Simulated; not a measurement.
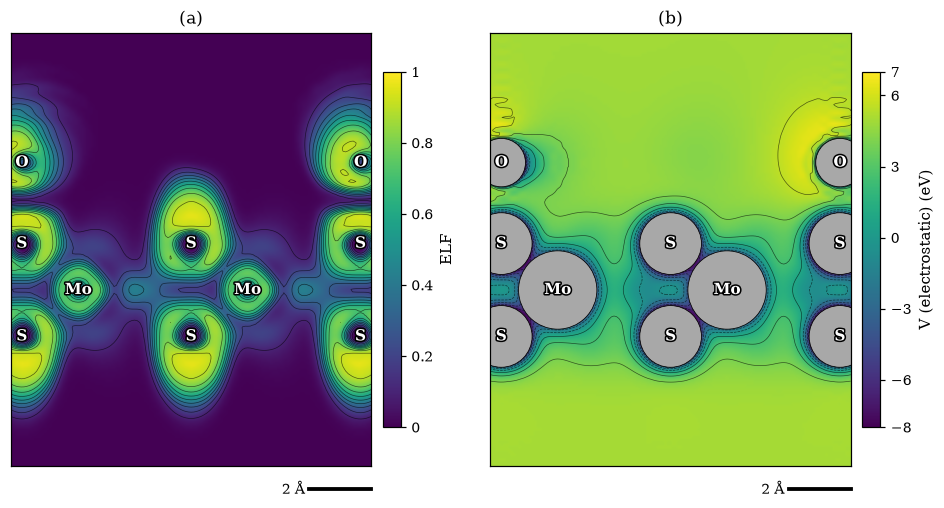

The picture shows: Mo₄H₂S₈O (slab). (a) ELF; (b) electrostatic potential energy of an electron on the (110) plane of the calculation cell, a cut from vacuum to vacuum. Grey discs cover the atomic cores in the potential map.

Not relaxed (largest force 1.4 eV/Å).

Level of theory: Kohn-Sham DFT of a periodic cell, PBE, built-in PAW.

In a PAW calculation such maps are meaningful between the atoms, not at the nuclei.

**Read the bonding off the picture.**

- The section cuts through S, Mo and O sites.
- Mo–S (2.36 Å): the ELF peaks at about 0.85 in the valence shell of S, 0.8 Å from its nucleus, and is about 0.45 at the midpoint.
- The ELF also peaks beside O, away from the bonds: lone-pair regions.
- The features right at Mo lie inside the PAW spheres, where the map follows smoothed inner orbitals and isn't to be read closely.

**Metal or insulator at this level of theory?**

It is gapped, with a Kohn–Sham gap of 1.4 eV on the k-point mesh, an upper bound to the gap of this method.

Cost: the PBE single point behind this (15 atoms in its input) needed 27 s of wall time on 4 threads of Arm Neoverse V1, with a peak memory of 1.6 GiB. Command: `dft run input.yaml --threads 4 --pin off --max-ram 11264MiB --backend cpu --events-out ev --progress --plain --runs-dir out`. The host was shared with other jobs. The program was a development build.
